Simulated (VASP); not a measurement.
## Geometry relaxation, with input and output: Si (part 1 of 2)

Si (2 atoms in the cell), computed with Kohn-Sham DFT of a periodic cell, PBE, VASP PAW PBE potentials, recommended, no spin polarisation (VASP 6.6.1).

The structure derives from a Materials Project entry. It belongs to a series of runs on one base structure; here: Zr -> Si on all its sites, cell and atoms relaxed.

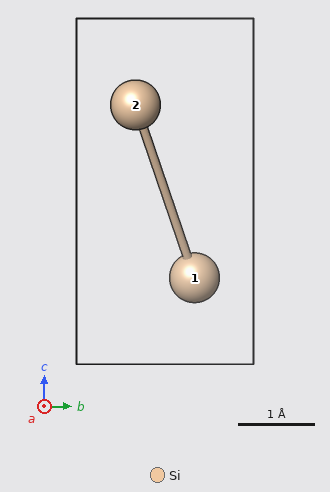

Fig. 1: The starting structure (ball-and-stick view of the cell of the calculation, along the a axis; atoms are numbered from 1 in the order of the input). An atom can appear more than once, as a periodic image. Near neighbours in the periodic cell (some may lie outside the picture): Si has 12 Si at 2.70 to 2.76 Å.

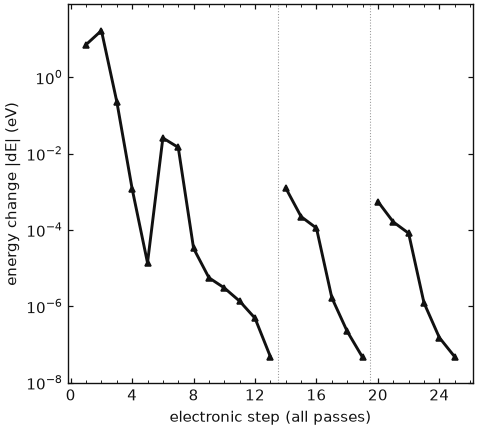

Fig. 2: Convergence of the self-consistent field: energy change |dE| against the electronic step. Each stretch between dotted lines is the SCF of one geometry step of a relaxation. The 3 ionic steps take 6 to 13 electronic steps each. The density is held fixed in the first few steps, and dE rises again when its update begins.

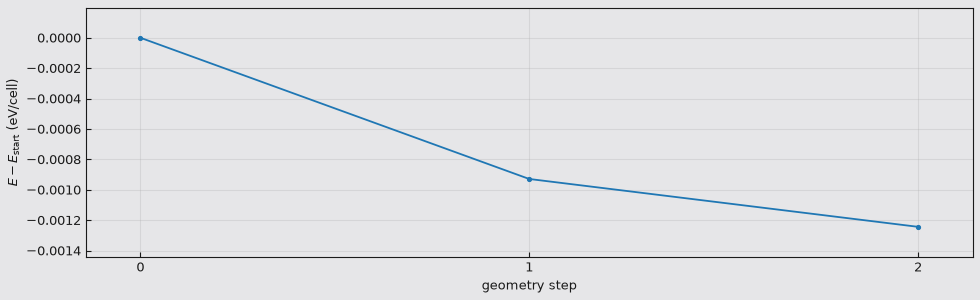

Fig. 3: Progress of the relaxation, step by step (steps are counted from 0).

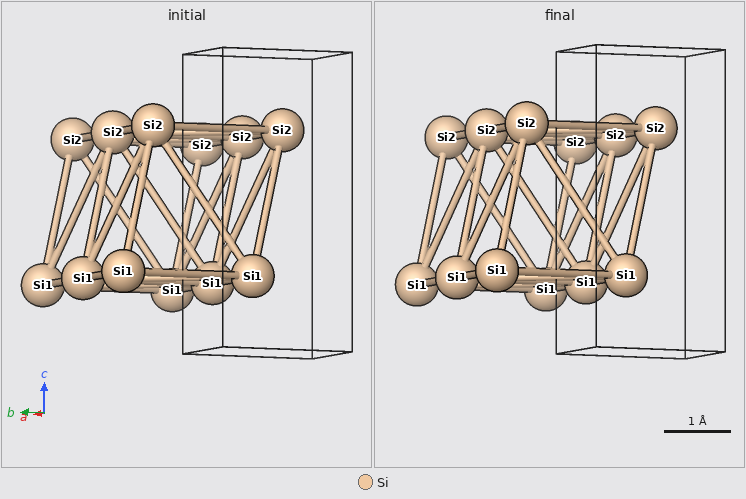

Fig. 4: Before (left) and after (right) the relaxation, at one scale (ball-and-stick view of the cell of the calculation, repeated 3 × 2 × 1, seen at an oblique angle). No atom moves by more than 0.005 Å relative to the cell. Cell: a = b 2.695 → 2.686 Å (−0.3 %), c 4.558 → 4.598 Å (+0.9 %). Volume +0.2 %. Among the contacts that change: Si1–Si2 2.759 → 2.773 Å, Si1–Si1 2.695 → 2.686 Å. The space group stays P6_3/mmc (No. 194). The energy falls by 1.2 meV per cell of the calculation in 2 geometry steps. All forces vanish by symmetry, so only the cell relaxes. (Atoms are counted from 1 in the order of the input.)

These pictures come from the run below.

**INCAR**
```
PREC = Accurate
ENCUT = 600
EDIFF = 1E-7
ISMEAR = 0
SIGMA = 0.1
LREAL = F
LASPH = T
NELM = 100
ALGO = Fast
ISIF = 3
LWAVE = F
LCHARG = F
GGA = PE
IBRION = 2
NSW = 80
EDIFFG = -0.01
```

**KPOINTS**
```
Automatic mesh
0
Gamma
  18 18 10
```

**POSCAR**
```
Si
1.0
    2.6950653393      0.0000000000      0.0000000000
   -1.3475326696      2.3339950487      0.0000000000
    0.0000000000      0.0000000000      4.5576726747
Si
2
Direct
    0.3333333333      0.6666666667      0.2500000000
    0.6666666667      0.3333333333      0.7500000000
```

Launched with:
```bash
cat potpaw_PBE.64/Si/POTCAR > POTCAR
mpirun -np 1 vasp_std > vasp.out
```

**OSZICAR**
```
N       E                     dE             d eps       ncg     rms          rms(c)
DAV:   1     0.723691328855E+01    0.72369E+01   -0.38919E+03  3552   0.945E+02
DAV:   2    -0.964552347224E+01   -0.16882E+02   -0.16246E+02  5320   0.833E+01
DAV:   3    -0.987721181536E+01   -0.23169E+00   -0.21769E+00  4864   0.111E+01
DAV:   4    -0.987841088635E+01   -0.11991E-02   -0.11990E-02  5152   0.643E-01
DAV:   5    -0.987842470275E+01   -0.13816E-04   -0.13817E-04  4824   0.193E-02    0.383E+00
RMM:   6    -0.985255239385E+01    0.25872E-01   -0.67604E-03  3552   0.562E-01    0.217E+00
RMM:   7    -0.983787390565E+01    0.14678E-01   -0.15431E-02  3552   0.865E-01    0.143E-01
RMM:   8    -0.983790694497E+01   -0.33039E-04   -0.83663E-04  3554   0.298E-01    0.447E-02
RMM:   9    -0.983791256110E+01   -0.56161E-05   -0.94565E-05  3554   0.999E-02    0.113E-02
RMM:  10    -0.983790951611E+01    0.30450E-05   -0.17838E-05  3556   0.413E-02    0.208E-02
RMM:  11    -0.983790814967E+01    0.13664E-05   -0.13614E-06  3550   0.113E-02    0.308E-03
RMM:  12    -0.983790766031E+01    0.48936E-06   -0.34804E-07  2945   0.487E-03    0.714E-03
RMM:  13    -0.983790761238E+01    0.47936E-07   -0.47281E-08  2580   0.201E-03
   1 F= -.98379076E+01 E0= -.98355848E+01  d E =-.983791E+01
       N       E                     dE             d eps       ncg     rms          rms(c)
DAV:   1    -0.983917153000E+01   -0.12639E-02   -0.23886E-02  4728   0.939E-01    0.938E-02
RMM:   2    -0.983894693306E+01    0.22460E-03   -0.35420E-04  3552   0.167E-01    0.520E-02
RMM:   3    -0.983883470409E+01    0.11223E-03   -0.17046E-04  3552   0.889E-02    0.402E-03
RMM:   4    -0.983883638749E+01   -0.16834E-05   -0.17286E-05  3553   0.365E-02    0.395E-03
RMM:   5    -0.983883660930E+01   -0.22182E-06   -0.21215E-06  3505   0.126E-02    0.153E-03
RMM:   6    -0.983883656300E+01    0.46304E-07   -0.37621E-07  3152   0.565E-03
   2 F= -.98388366E+01 E0= -.98368773E+01  d E =-.928951E-03
       N       E                     dE             d eps       ncg     rms          rms(c)
DAV:   1    -0.983939578859E+01   -0.55918E-03   -0.18252E-02  4696   0.820E-01    0.800E-02
RMM:   2    -0.983923256010E+01    0.16323E-03   -0.27261E-04  3552   0.146E-01    0.443E-02
RMM:   3    -0.983915006300E+01    0.82497E-04   -0.12680E-04  3552   0.769E-02    0.346E-03
RMM:   4    -0.983915130445E+01   -0.12415E-05   -0.12853E-05  3553   0.314E-02    0.341E-03
RMM:   5    -0.983915145666E+01   -0.15221E-06   -0.15519E-06  3435   0.108E-02    0.141E-03
RMM:   6    -0.983915140892E+01    0.47743E-07   -0.28709E-07  3056   0.493E-03
   3 F= -.98391514E+01 E0= -.98374815E+01  d E =-.124380E-02
```

**Parts of OUTCAR**
```
PREC = Accurate
   ENCUT = 600
   EDIFF = 1E-7
   ISMEAR = 0
   LREAL = F
   LASPH = T
   NELM = 100
   ISIF = 3
   GGA = PE
   IBRION = 2
   NSW = 80
   EDIFFG = -0.01

 ion  position               nearest neighbor table
   1  0.333  0.667  0.250-   2 2.76   2 2.76   2 2.76   2 2.76   2 2.76   2 2.76
   2  0.667  0.333  0.750-   1 2.76   1 2.76   1 2.76   1 2.76   1 2.76   1 2.76

  LATTYP: Found a hexagonal cell.
 ALAT       =     2.6950653393
 C/A-ratio  =     1.6911176914

  Lattice vectors:

 A1 = (   2.6950653393,   0.0000000000,   0.0000000000)
 A2 = (  -1.3475326696,   2.3339950487,   0.0000000000)
 A3 = (   0.0000000000,   0.0000000000,   4.5576726747)

Analysis of symmetry for initial positions (statically):
=====================================================================
 Subroutine PRICEL returns:
 Original cell was already a primitive cell.

 Routine SETGRP: Setting up the symmetry group for a
 hexagonal supercell.

 Subroutine GETGRP returns: Found 24 space group operations
 (whereof 12 operations were pure point group operations)
 out of a pool of 24 trial point group operations.

The static configuration has the point symmetry D_3d.
 The point group associated with its full space group is D_6h.

Analysis of symmetry for dynamics (positions and initial velocities):
=====================================================================
 Subroutine PRICEL returns:
 Original cell was already a primitive cell.

 Routine SETGRP: Setting up the symmetry group for a
 hexagonal supercell.

 Subroutine GETGRP returns: Found 24 space group operations
 (whereof 12 operations were pure point group operations)
 out of a pool of 24 trial point group operations.

The dynamic configuration has the point symmetry D_3d.
 The point group associated with its full space group is D_6h.

 Subroutine INISYM returns: Found 24 space group operations
 (whereof 12 operations are pure point group operations),
 and found     1 'primitive' translations

----------------------------------------------------------------------------------------

                                     Primitive cell

  volume of cell :      28.6690

  direct lattice vectors                    reciprocal lattice vectors
     2.695065339  0.000000000  0.000000000     0.371048518  0.214224962  0.000000000
    -1.347532670  2.333995049  0.000000000     0.000000000  0.428449923  0.000000000
     0.000000000  0.000000000  4.557672675     0.000000000  0.000000000  0.219410228

  length of vectors
     2.695065339  2.695065339  4.557672675     0.428449923  0.428449923  0.219410228

  position of ions in fractional coordinates (direct lattice)
     0.333333333  0.666666667  0.250000000
     0.666666667  0.333333333  0.750000000

  ion indices of the primitive-cell ions
   primitive index   ion index
                 1           1
                 2           2

----------------------------------------------------------------------------------------

 KPOINTS: Automatic mesh

Automatic generation of k-mesh.
 Grid dimensions read from file:
 generate k-points for:   18   18   10

 Generating k-lattice:

  Cartesian coordinates                     Fractional coordinates (reciprocal lattice)
     0.020613807  0.011901387  0.000000000     0.055555556 -0.000000000  0.000000000
     0.000000000  0.023802774  0.000000000     0.000000000  0.055555556  0.000000000
     0.000000000  0.000000000  0.021941023     0.000000000  0.000000000  0.100000000

  Length of vectors
     0.023802774  0.023802774  0.021941023

  Shift w.r.t. Gamma in fractional coordinates (k-lattice)
     0.000000000  0.000000000  0.000000000

 Subroutine IBZKPT returns following result:
 ===========================================

 Found    222 irreducible k-points:

 Following reciprocal coordinates:
            Coordinates               Weight
  0.000000  0.000000  0.000000      1.000000
  0.055556  0.000000  0.000000      6.000000
  0.111111  0.000000  0.000000      6.000000
  0.166667  0.000000  0.000000      6.000000
  0.222222  0.000000  0.000000      6.000000
  0.277778 -0.000000  0.000000      6.000000
  0.333333  0.000000  0.000000      6.000000
  0.388889 -0.000000  0.000000      6.000000
  0.444444  0.000000  0.000000      6.000000
  0.500000 -0.000000  0.000000      3.000000
  0.055556  0.055556  0.000000      6.000000
  0.111111  0.055556  0.000000     12.000000
  0.166667  0.055556  0.000000     12.000000
  0.222222  0.055556  0.000000     12.000000
  0.277778  0.055556  0.000000     12.000000
  0.333333  0.055556  0.000000     12.000000
  0.388889  0.055556  0.000000     12.000000
  0.444444  0.055556  0.000000     12.000000
  0.111111  0.111111  0.000000      6.000000
  0.166667  0.111111  0.000000     12.000000
  0.222222  0.111111  0.000000     12.000000
  0.277778  0.111111  0.000000     12.000000
  0.333333  0.111111  0.000000     12.000000
  0.388889  0.111111  0.000000     12.000000
 [... further k-points ...]
   k-points           NKPTS =    222   k-points in BZ     NKDIM =    222   number of bands    NBANDS=      8
   number of dos      NEDOS =    301   number of ions     NIONS =      2
   total plane-waves  NPLWV =  20736
   dimension x,y,z NGX =    24 NGY =   24 NGZ =   36
   dimension x,y,z NGXF=    48 NGYF=   48 NGZF=   72
   ions per type =               2
   NGX,Y,Z   is equivalent  to a cutoff of  14.80, 14.80, 13.13 a.u.
   NGXF,Y,Z  is equivalent  to a cutoff of  29.61, 29.61, 26.26 a.u.
 SYSTEM =  unknown system
   PREC   = accura    normal or accurate (medium, high low for compatibility)
   ISTART =      0    job   : 0-new  1-cont  2-samecut
   ICHARG =      2    charge: 1-file 2-atom 10-const
   ISPIN  =      1    spin polarized calculation?
   LNONCOLLINEAR =      F non collinear calculations
   LSORBIT =      F    spin-orbit coupling
   LASPH  =      T    aspherical Exc in radial PAW
   ENCUT  =  600.0 eV  44.10 Ry    6.64 a.u.   5.38  5.38  9.10*2*pi/ulx,y,z
   NELM   =    100;   NELMIN=  2; NELMDL= -5     # of ELM steps
   EDIFF  = 0.1E-06   stopping-criterion for ELM
   LREAL  =      F    real-space projection
   EDIFFG = -.1E-01   stopping-criterion for IOM
   NSW    =     80    number of steps for IOM
   IBRION =      2    ionic relax: 0-MD 1-quasi-New 2-CG
   NFREE  =      1    steps in history (QN), initial steepest desc. (CG)
   ISIF   =      3    stress and relaxation
   ISYM   =      2    0-nonsym 1-usesym 2-fastsym
   POTIM  = 0.5000    time-step for ionic-motion
   TEBEG  =    0.0;   TEEND  =   0.0 temperature during run
   PSTRESS=    0.0 pullay stress
   NELECT =       8.0000    total number of electrons
   NUPDOWN=      -1.0000    fix difference up-down
   EMIN   =  10.00;   EMAX   =-10.00  energy-range for DOS
   EFERMI =   0.00;   METHOD = LEGACY
   ISMEAR =     0;   SIGMA  =   0.10  broadening in eV -4-tet -1-fermi 0-gaus
   EFERMI_NEDOS =   21; number of points for ismear=-14 and -15
   IALGO  =     68    algorithm
   IMIX   =      4    mixing-type and parameters
     AMIX     =   0.40;   BMIX     =  1.00
     AMIX_MAG =   1.60;   BMIX_MAG =  1.00
  volume/ion in A,a.u.               =      14.33        96.73
  Fermi-wavevector in a.u.,A,eV,Ry     =   1.069795  2.021620 15.571352  1.144462
  Thomas-Fermi vector in A             =   2.205486
   LORBIT       =      0    0 simple, 1 ext, 2 COOP (PROOUT), +10 PAW based schemes
   GGA     = PE    functional components
   LHFCALC =     F    Hartree Fock is set to
```

The PBE cell relaxation behind this (2 atoms in its input) took 58 s of wall time on one MPI rank of Intel Xeon Platinum 8488C (Sapphire Rapids). The host was shared with other jobs.
